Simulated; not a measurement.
**From J_ij to an ordering temperature, by hand: Rb2CuF4**

The couplings of Rb2CuF4 come from one DFT run. What ordering temperature do they give in mean field, and can the program's values be reproduced by hand?

Method: PBE with U = 6 eV on Cu d; plane-wave spin-polarised DFT, collinear, default PAW files, exchange couplings from one run's states.

In doubt: couplings from runs with rigid moments are approximate, which bears on exchange couplings and what follows from them.

### Step 1. The starting structure

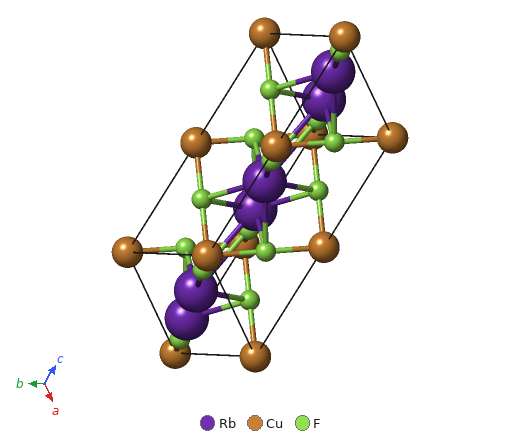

Start, viewed slightly off an axis; rubidium purple, copper orange, fluorine green. Some periodic images of atoms are drawn too.

Structure file:

```cif
data_structure
_symmetry_space_group_name_H-M 'I4/mmm'
_symmetry_Int_Tables_number 139
_cell_length_a 4.1952
_cell_length_b 4.1952
_cell_length_c 13.2546
_cell_angle_alpha 90.000
_cell_angle_beta 90.000
_cell_angle_gamma 90.000
_cell_volume 233.27
loop_
_atom_site_label
_atom_site_type_symbol
_atom_site_symmetry_multiplicity
_atom_site_Wyckoff_symbol
_atom_site_fract_x
_atom_site_fract_y
_atom_site_fract_z
_atom_site_occupancy
Rb1 Rb 4 e 0.50000 0.50000 0.85662 1
Cu1 Cu 2 a 0.00000 0.00000 0.00000 1
F1 F 4 e 0.50000 0.50000 0.64436 1
F2 F 4 c 0.00000 0.50000 0.00000 1
```

### Step 2. Given

Contents of input.yaml:

```yaml
crystal:
  lattice:
    - [-2.09759243, 2.09759243, 6.6272784854]
    - [2.09759243, -2.09759243, 6.6272784854]
    - [4.19518486, 4.19518486, -13.2545569708]
  atoms:
    - { symbol: Rb, position: [0.35661587, 0.35661587, 0.0] }
    - { symbol: Rb, position: [0.35661587, 0.35661587, 0.5] }
    - { symbol: Rb, position: [0.64338413, 0.64338413, 0.0] }
    - { symbol: Rb, position: [0.64338413, 0.64338413, 0.5] }
    - { symbol: Cu, position: [0.0, 0.0, 0.0], spin: 0.8 }
    - { symbol: Cu, position: [0.0, 0.0, 0.5], spin: -0.8 }
    - { symbol: F, position: [0.14435523, 0.14435523, 0.0] }
    - { symbol: F, position: [0.14435523, 0.14435523, 0.5] }
    - { symbol: F, position: [0.85564477, 0.85564477, 0.0] }
    - { symbol: F, position: [0.85564477, 0.85564477, 0.5] }
    - { symbol: F, position: [0.5, 0.0, 0.25] }
    - { symbol: F, position: [0.5, 0.0, 0.75] }
    - { symbol: F, position: [0.0, 0.5, 0.25] }
    - { symbol: F, position: [0.0, 0.5, 0.75] }
magnetization:
  spin_polarized: true
kpoints:
  mp_grid: { grid: [10, 10, 5] }
  band_path:
    path:
      - [0.0, 0.0, 0.0]
      - [-0.5, -0.5, 1.0]
      - [-0.3000889327, -0.6999110673, 1.0]
      - [0.3000889327, -0.3000889327, 0.0]
      - [0.0, 0.0, 0.0]
      - [0.0, 0.0, -0.5]
      - [0.3000889327, -0.3000889327, -0.5]
    npoints: 11
hamiltonian:
  xc: pbe
  hubbard:
    sites: [{ species: Cu, l: d, u_eff: 6.0, starting_ns: occupation_matrices }]
    projectors: ortho-atomic
scf:
  occupations: { method: fermi_dirac, width: 0.1 }
  lower_state_search: "off"
output:
  write_bands: true
  eigenstates:
    nscf_kmesh: { grid: [10, 10, 5] }
    top_band: c130
    exchange_couplings: { magnetic: [{ species: Cu }], moments: rigid }
checkpoint:
  read: ground.run
```

Launch:

```
dft run input.yaml --threads 4 --pin off --max-ram 8192MiB --backend cpu --events-out ev --progress --plain --runs-dir out
```

Numbers of over 12 decimals in the logs are rounded to 6 here.

The log of the run:

```text
[...]
k-point 0 ↑: bands = [... 61 lower, 2.9035, 2.9050, 2.9581, 4.4412, 6.6896, 9.0336, 11.5273, 11.9548, ... 11 higher]
  k-point 1 ↑: bands = [... 61 lower, 2.8878, 2.8892, 3.0476, 4.2387, 6.7089, 9.3628, 11.6577, 12.0057, ... 11 higher]
  k-point 2 ↑: bands = [... 61 lower, 2.8718, 3.1587, 3.1832, 3.7516, 6.7352, 10.2023, 11.2460, 12.0916, ... 11 higher]
  k-point 92 ↓: bands = [... 61 lower, 2.8358, 3.1911, 3.2248, 3.7479, 6.7387, 10.9799, 11.4077, 11.4727, ... 11 higher]
Occupation matrices written to <dir>
[key lines of the parts left out:]
SCF converged after 12 iterations
Magnetization: 0.0000 μB (65.0000 up, 65.0000 down)
Free energy (F): -32794.169216 eV
Fermi energy:    5.457241 eV
```

Run time: 5.9 min. Hardware: 4 threads of Arm Neoverse V1, shared host; peak memory 5.4 GiB; 23 min of CPU time.

This run about the antiferromagnetic state, at rigid moments, gave the couplings below. The convention is E = −Σ J_ij e_i·e_j over ordered pairs of unit vectors, so every pair counts twice and J > 0 favours parallel moments. The Cu atoms that carry the moments see the same couplings, so one of them stands for all; s is +1 for neighbours whose moment is parallel in this state and −1 for opposed ones.

```tsv
distance (Å)	neighbours z	s	J (meV)
4.20	4	-1	-1.15
5.93	4	+1	-0.143
```

Shells beyond 5.93 Å are left out: from this cut on the running sum stays, over the next shells, within 2.5 % of the sum out to 11.1 Å, so closeness to the program's value is partly built in; the exercise shows the formula.

### Step 3. The molecular field

In mean field each spin sees h = 2 J₀ m along its own direction, with J₀ = Σ z s J (the 2 comes from counting each pair twice). For classical unit spins m = coth x − 1/x with x = h/k_BT, which is x/3 for small x, so order sets in at k_BT = 2 J₀/3.

| distance (Å) | z × s × J | term (meV) | running J₀ (meV) | 2 J₀/3k_B (K) |
| --- | --- | --- | --- | --- |
| 4.20 | 4 × (-1) × (-1.15) | 4.6 | 4.6 | 35.6 |
| 5.93 | 4 × (+1) × (-0.143) | -0.572 | 4.03 | 31.2 |

With k_B = 0.08617 meV/K: T = 2 × 4.028 / (3 × 0.08617) = 31.2 K. The program, summing all shells, gives 31.1 K.

### Step 4. A check against total energies

The energy of a collinear order is −Σ z s J a spin, with the signs s of that order. Summed by program over every pair out to 11.1 Å, against the free energies of self-consistent runs at a smearing of 0.1 eV (meV a magnetic atom, above «antiferro q=(0,0,1/2) +−»; q in fractions of the reciprocal vectors of the smallest cell):

| typed order | from the couplings | self-consistent | largest moment (μB) |
| --- | --- | --- | --- |
| antiferro q=(0,1/2,0) +− | 3.44 | 2.38 | 0.78 |
| ferro + | 9.17 | 7.54 | 0.79 |

### Step 5. What came out

| Quantity | Value |
| --- | --- |
| J₀ from the table | 4.03 meV |
| mean-field temperature by hand | 31.2 K |
| mean-field temperature of the program | 31.1 K |

**Reading.** The table gives J₀ = 4.03 meV and a mean-field temperature of 31.2 K, 0.24 % from the program's value. Summed by distance, the neighbours at 4.20 Å support the order most, with 4.6 meV. The negative terms, 1 of 2, work against the order and lower J₀ by 0.572 meV together. The couplings miss the energies of the other orders by up to 45 %; leaving out the last 1 Å of pairs moves the sums by under 0.01 meV. Couplings as large as those listed do not join the spins in all three directions, so the real order hangs on weaker ones, and an isotropic model of layers or chains alone would not order above 0 K. Mean field leaves out fluctuations and overshoots; the program gave no Tyablikov temperature for this state.

What this leaves open: In sibling runs with other settings (doping; 4 of 4 at rigid moments) the mean-field temperature, where this order stays the lowest by its couplings, runs from 24.5 to 33.1 K; it is not, or not firmly, in 2 (+0.2 electrons a cell and +0.5 electrons a cell). This exercise is set only for crystals whose listed pairs give the program's mean-field value within 4 %, so that agreement is no test of the method. Temperatures are for classical spins of fixed length. Couplings at rigid moments can miss size and sign. The cell is a computed entry of a database, at its computed volume; whether it is the phase that this substance takes at low temperature was not checked, so the results belong to this structure alone. Left out of this account: 5 Monte Carlo runs that failed a check (kept pairs that miss the full mean field or do not join the spins in all directions, a cold end out of equilibrium, or a doubtful anisotropy). The program's own search for lower states was off in the run that this rests on.

[Logs and program files are shortened in this print: banners, set-up blocks, solver, clock and traceback lines can be left out without a mark of their own.]

[Logs are printed without paths, hosts, clocks, repeated set-up lines and the standing remarks that a program may print on its own settings, such as how far it seeks lower states.]

[Hosts, paths, dates, database ids (printed as entryN), source tags and the programs' standing remarks are cut or masked in the printed files.]

[Where a cell is said to come from a database of computed structures, the database is the Materials Project.]
